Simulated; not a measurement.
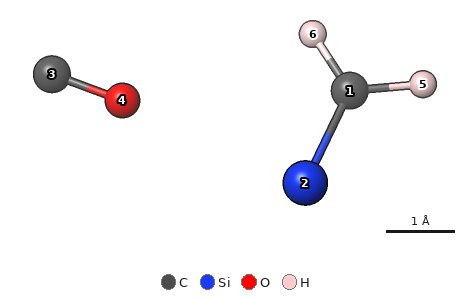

Fig. 1: The structure (ball-and-stick view, seen at a tilt; atoms are numbered from 1 in the order of the input). Bond lengths as drawn: C–H 1.09 Å, C–O 1.12 Å and C–Si 1.70 Å.

# Single-point calculation of C₂H₂OSi

- system: C₂H₂OSi
- method: RKS PBE0-D4/def2-TZVPP

The geometry comes from this level: PBE0-D4/def2-TZVP.

**Input file**
```yaml
crystal:
  periodic: [false, false, false]
  atoms:
    - {symbol: C, position_ang: [-0.653917, 1.073041, -0.403619]}
    - {symbol: Si, position_ang: [-0.089418, 0.013933, -1.613263]}
    - {symbol: C, position_ang: [1.459639, -2.353742, 1.403809]}
    - {symbol: O, position_ang: [1.019301, -1.671463, 0.626039]}
    - {symbol: H, position_ang: [-1.201223, 1.975311, -0.684536]}
    - {symbol: H, position_ang: [-0.534380, 0.962910, 0.671579]}
basis:
  gaussian: {orbitals: def2-TZVPP}
hamiltonian: {xc: pbe0, dispersion: d4}
output: {orbitals: {seedname: orbitals}}
```

Machine: 2 threads of Intel Xeon, 11 GiB of memory available, shared host.

Command:
```bash
dft run in.yaml --threads 2 --pin off --events-out ev --progress --plain --max-ram 4352MiB
```

**What the program printed**
```
Functional definition: PBE0
  name "PBE0"
  cite "Adamo & Barone, J. Chem. Phys. 110, 6158 (1999) doi:10.1063/1.478522"
  cite "Perdew, Burke & Ernzerhof, Phys. Rev. Lett. 77, 3865 (1996) doi:10.1103/PhysRevLett.77.3865"
  parent pbe
  parameter a = 0.25
  parameter kappa = 0.804
  parameter beta = 0.06672455060314922
  exchange = (1 - a)*pbe_x(kappa = kappa, mu = beta*pi^2/3) + a*exact_x
  correlation = pbe_c(beta = beta)
920 factors; their error is unknown
mean field evaluation 1: about -12010.1786 eV, gradient 7.0e1 eV
mean field evaluation 2: about -11976.8359 eV, gradient 1.2e2 eV
mean field evaluation 4: about -12021.5698 eV, gradient 6.7e0 eV
mean field evaluation 8: about -12021.6706 eV, gradient 6.8e-2 eV
mean field evaluation 16: about -12021.6953 eV, gradient 2.2e-5 eV
mean field -12021.69531076 eV, -441.7891540725 hartree, gradient 2.2e-5 eV, S^2 0.000000; 0 other end points of the search recorded, 0 dependent functions left out
reference -12021.69533977 eV, -441.7891551387 hartree; 18, 18 occupied and 145, 145 virtual orbitals, 920 factors
Total energy: -12021.78590731 eV, -441.7924834343 hartree
```

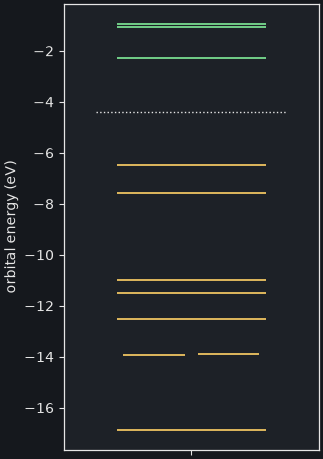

Fig. 2: Orbital energies near the frontier; the dotted line parts filled from empty levels, and levels within 0.02 eV of each other stand side by side. Highest filled −6.48 eV, lowest empty −2.28 eV, 4.20 eV apart.

**Key numbers**

| quantity | value |
| --- | --- |
| outcome | converged |
| total energy | −12021.7859 eV |
| mean-field energy | −12021.6953 eV |
| dispersion energy | −0.0906 eV |
| SCF solution under orbital rotations | stable |
| HOMO | −6.48 eV |
| LUMO | −2.28 eV |
| wall time | 1.2 s (CPU time 2.3 s) |
| peak memory | 0.3 GiB |
